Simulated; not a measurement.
## Run report: CH$_{5}$FOSSi, single-point calculation

- system: CH$_{5}$FOSSi, SMILES OC(F)[SiH2]S
- method: RKS B3LYP-D4/def2-TZVPP

The geometry comes from this level: PBE0-D4/def2-TZVP. Figures and captions count atoms from 1; the log counts them from 0 in places.

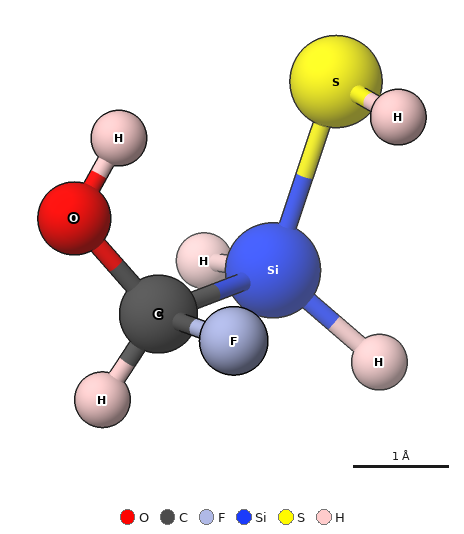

Figure 1. The structure (ball-and-stick view, seen at a tilt).

### Input file
```yaml
crystal:
  periodic: [false, false, false]
  atoms:
    - {symbol: O, position_ang: [-0.853340, 0.861081, 1.359230]}
    - {symbol: C, position_ang: [0.376631, 0.401769, 0.966028]}
    - {symbol: F, position_ang: [1.131452, 1.447083, 0.413647]}
    - {symbol: Si, position_ang: [0.258664, -0.952578, -0.381097]}
    - {symbol: S, position_ang: [-1.172879, -0.224774, -1.796719]}
    - {symbol: H, position_ang: [-1.419856, 0.931966, 0.576877]}
    - {symbol: H, position_ang: [0.906620, 0.087890, 1.870059]}
    - {symbol: H, position_ang: [1.582229, -1.212169, -0.995664]}
    - {symbol: H, position_ang: [-0.331592, -2.192326, 0.177794]}
    - {symbol: H, position_ang: [-0.394729, 0.800959, -2.187156]}
basis:
  gaussian: {orbitals: def2-TZVPP}
hamiltonian: {xc: {name: B3LYP}, dispersion: d4}
output: {forces: true, orbitals: {seedname: orbitals}}
```

Run on 4 threads of Arm Neoverse V2, 23 GiB of memory available, shared host.

Run as:
```bash
dft run in.yaml --threads 4 --pin off --events-out ev --progress --plain --max-ram 10444MiB
```

### Log
```
Functional definition: B3LYP
  name "B3LYP"
  cite "Stephens, Devlin, Chabalowski & Frisch, J. Phys. Chem. 98, 11623 (1994) doi:10.1021/j100096a001"
  cite "Becke, Phys. Rev. A 38, 3098 (1988) doi:10.1103/PhysRevA.38.3098"
  cite "Lee, Yang & Parr, Phys. Rev. B 37, 785 (1988) doi:10.1103/PhysRevB.37.785"
  cite "Vosko, Wilk & Nusair, Can. J. Phys. 58, 1200 (1980) doi:10.1139/p80-159"
  parameter a0 = 0.2
  parameter ax = 0.72
  parameter ac = 0.81
  exchange = (1 - a0 - ax)*slater_x + ax*b88_x + a0*exact_x
  correlation = (1 - ac)*vwn_rpa_c + ac*lyp_c
1369 factors; their error is unknown
mean field evaluation 1: about -24595.7830 eV, gradient 5.1e1 eV
mean field evaluation 2: about -24589.9728 eV, gradient 7.7e1 eV
mean field evaluation 4: about -24600.2625 eV, gradient 4.0e0 eV
mean field evaluation 8: about -24600.3157 eV, gradient 4.1e-1 eV
mean field evaluation 16: about -24600.3159 eV, gradient 1.1e-4 eV
mean field -24600.31586396 eV, -904.0449333076 hartree, gradient 1.4e-5 eV, S^2 0.000000; 0 other end points of the search recorded, 0 dependent functions left out
the calculation of the forces begins
reference -24600.31611933 eV, -904.0449426921 hartree; 29, 29 occupied and 218, 218 virtual orbitals, 1369 factors
Total energy: -24600.69157725 eV, -904.0587405164 hartree
Atom 0 at    -0.853340     0.861081     1.359230 Å, force    -0.300680     0.114281     0.062158 eV/Å
Atom 1 at     0.376631     0.401769     0.966028 Å, force     0.139821    -0.442704     0.199929 eV/Å
Atom 2 at     1.131452     1.447083     0.413647 Å, force     0.248465     0.335057    -0.164678 eV/Å
Atom 3 at     0.258664    -0.952578    -0.381097 Å, force     0.156013    -0.231966     0.047137 eV/Å
Atom 4 at    -1.172879    -0.224774    -1.796719 Å, force    -0.083582     0.070525    -0.133875 eV/Å
Atom 5 at    -1.419856     0.931966     0.576877 Å, force    -0.064495     0.039307     0.045407 eV/Å
Atom 6 at     0.906620     0.087890     1.870059 Å, force    -0.028214     0.027421    -0.055884 eV/Å
Atom 7 at     1.582229    -1.212169    -0.995664 Å, force    -0.083662     0.012763     0.051518 eV/Å
Atom 8 at    -0.331592    -2.192326     0.177794 Å, force     0.047584     0.076367    -0.030336 eV/Å
Atom 9 at    -0.394729     0.800959    -2.187156 Å, force    -0.031252    -0.001051    -0.021374 eV/Å
Dipole moment:     0.043533    -0.265619    -0.135130 e Å
```

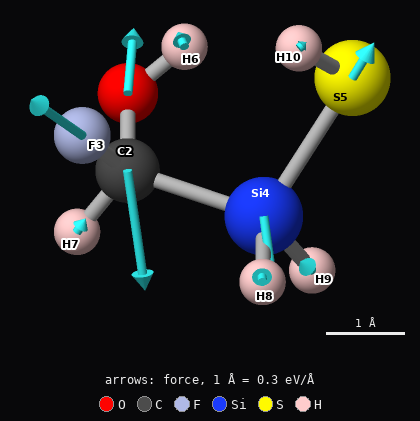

Figure 2. Forces on the atoms as teal arrows (ball-and-stick view, seen at a tilt; atoms are numbered from 1 in the order of the input). The largest act on C2 (0.51 eV/Å); F3 (0.45 eV/Å); O1 (0.33 eV/Å); Si4 (0.28 eV/Å), among others. The geometry is not a stationary point of this energy.

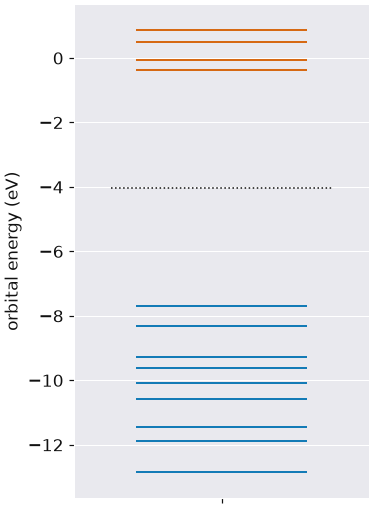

Figure 3. Orbital energies near the frontier; the dotted line parts filled from empty levels, and levels within 0.02 eV of each other stand side by side. Highest filled −7.68 eV, lowest empty −0.38 eV, 7.30 eV apart.

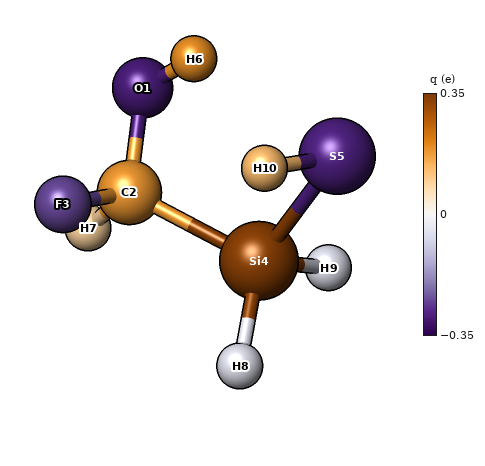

Figure 4. Mulliken charges, as the colour of each atom (ball-and-stick view, seen at a tilt; atoms are numbered from 1 in the order of the input). By element: O −0.29, C +0.18, F −0.25, Si +0.33, S −0.28 and H −0.05 to +0.19 e.

### Summary

- outcome: converged
- total energy: −24600.6916 eV
- mean-field energy: −24600.3161 eV
- dispersion energy: −0.3755 eV
- SCF solution under orbital rotations: stable
- HOMO: −7.68 eV
- LUMO: −0.38 eV
- largest force (length of the vector): 0.505 eV/Å
- dipole moment: 1.45 D
- wall time: 3.8 s (CPU time 14 s)
- peak memory: 0.72 GiB
